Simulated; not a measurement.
# Ga vacancy in Ga₂O₃: how the atoms around it move

A Ga vacancy in Ga₂O₃, a crystal with space group C2/m: charge state +1, in a supercell of 119 atoms. The atoms were relaxed with r²SCAN.

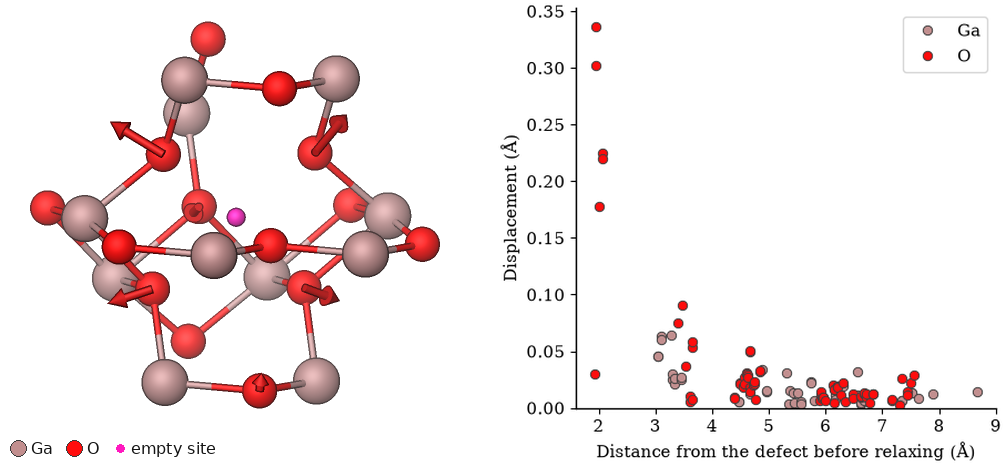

Left: the surroundings of the defect before relaxing, with arrows 4 times as long as the displacements. Right: how far each atom moves.

The nearest neighbours of the empty site are six O. Their distance from it grows from 2.00 to 2.18 Å on average. The largest displacement is 0.34 Å; beyond 4.6 Å, half the shortest distance between a defect and its periodic image, no atom moves by more than 0.06 Å.

Measured cost: 17 s on 1 × NVIDIA GB200 (shared by up to 2 runs) with 32 threads of Arm Neoverse V2, shared host (relaxation of atoms, r2SCAN, Ga47O72, 119 atoms, charge +1, k-mesh 1×1×1, cutoff 500 eV).
